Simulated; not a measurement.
# Phonons of RbCl

RbCl, cubic, space group Fm3̄m (No. 225), with a = 6.698 Å. The phonons were computed with PBE from force constants that density-functional perturbation theory gave on 4 × 4 × 4 wavevectors (a plane-wave cutoff of 420 eV and 8 × 8 × 8 k-points), at the computed lattice constants.

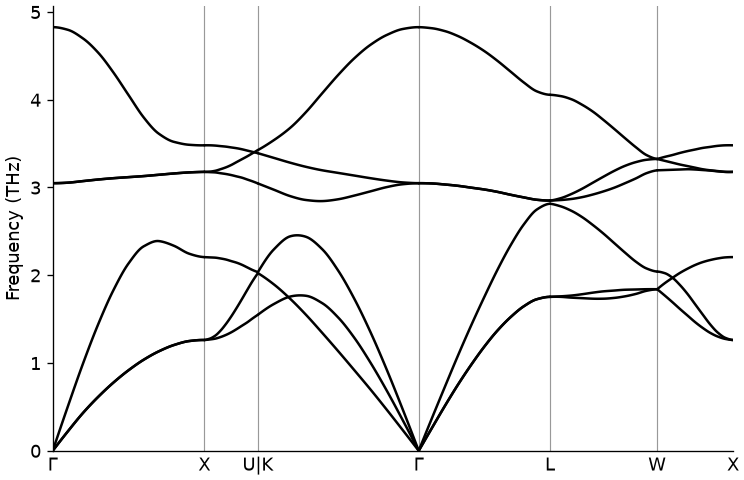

Six branches are drawn, three for each of the two atoms of the primitive cell. On the lines shown the spectrum ends at 4.83 THz, at Γ. The slopes of the acoustic branches next to Γ give speeds of sound towards X of 1.5 km/s for the two transverse waves and 3.4 km/s for the longitudinal one. The LO–TO splitting is included. It puts the highest mode at Γ, approached from X, at 4.83 THz; without it all modes there would lie at 3.05 THz or below.

| point | frequencies (THz) |
| --- | --- |
| Γ | 0.00 (3×), 3.05 (2×), 4.83 |
| X | 1.26 (2×), 2.21, 3.18 (2×), 3.48 |
| U, K | 1.55, 2.02, 2.04, 3.05, 3.39, 3.43 |
| L | 1.75 (2×), 2.82, 2.85 (2×), 4.06 |
| W | 1.84 (2×), 2.04, 3.20, 3.32 (2×) |

Cost of the run (DFPT phonons, PBE, RbCl, 2 atoms, k-mesh 8×8×8, cutoff 420 eV, q-mesh 4×4×4): 89 s of wall time on 4 threads of Arm Neoverse V1, shared host.
